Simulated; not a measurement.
**Cs2TiF6 (P-3m1): how ε∞ follows the gap**

The empty bands of Cs2TiF6 (P-3m1) are shifted up rigidly by Δ, and ε∞ along x is computed for each shift. x, y and z are the Cartesian axes of the input cell.

Symmetry: P-3m1, No. 164, trigonal system. The conventional cell has a = 6.213 Å, b = 6.213 Å, c = 5.004 Å, α = 90.00°, β = 90.00°, γ = 120.00°. Around Cs on site d lie 12 F at 3.16 to 3.29 Å. Around Ti on site a lie 6 F at 1.87 Å. F on site i is surrounded by 1 Ti at 1.87 Å.

Method: LDA, independent particles, k-mesh 6×6×5 with interpolation inside its cells, Gaussian parameter 0.1 eV.

Launch of the response step: `dft run input.yaml --threads 4 --pin off --max-ram 8192MiB --backend cpu --events-out ev --progress --plain --runs-dir out`. The series took 14.1 min in all, on 4 threads of Intel(R) Xeon(R) Processor @ 2.50GHz (Skylake/Cascade Lake), with other jobs on the host.

| Δ (eV) | ε∞ along x |
| --- | --- |
| 0.00 | 2.839 |
| 0.40 | 2.771 |
| 0.80 | 2.709 |
| 1.20 | 2.652 |
| 1.60 | ? |
| 2.00 | 2.550 |

With one effective transition at E₀ and fixed dipole strength, ε∞ − 1 = A/(E₀ + Δ), so 1/(ε∞ − 1) is linear in Δ.

Working, on the rows shown:

| x = Δ (eV) | y = 1/(ε∞ − 1) |
| --- | --- |
| 0 | 0.543774 |
| 0.4 | 0.564653 |
| 0.8 | 0.585138 |
| 1.2 | 0.605327 |
| 2 | 0.645161 |

Means: x̄ = 0.88, ȳ = 0.58881. Σ(x − x̄)(y − ȳ) = 0.1199, Σ(x − x̄)² = 2.368. Slope = 0.1199 / 2.368 = 0.05064; intercept = ȳ − slope · x̄ = 0.54425. Turned back into ε∞ along x, the line misses the rows shown by at most 0.0016.

**Question.** Predict the last column of the withheld row from the fit.

**Answer.** At x = 1.6 the line gives y = 0.62527, that is 2.599. The run gave 2.599, so the interpolation holds to the digits printed.

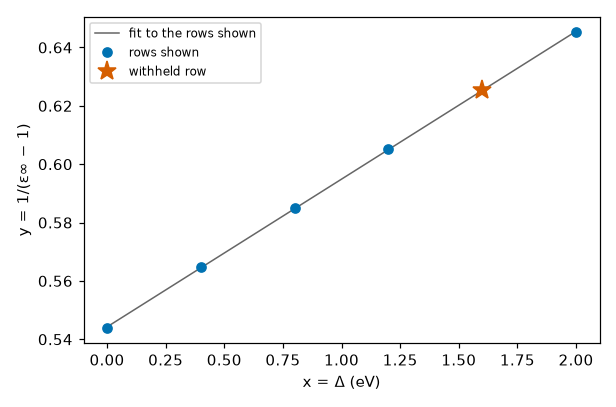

Refitted with all rows, the slope is 0.05067 and the intercept 0.54424. These give E₀ = intercept/slope = 10.7 eV, far above the least direct gap of 5.11 eV: most of the screening comes from transitions well over the edge. Over the first step ε∞ falls by 6 % per eV. Excitons are left out and so are local fields; LDA gaps are as a rule too small. Spin-orbit coupling is left out.
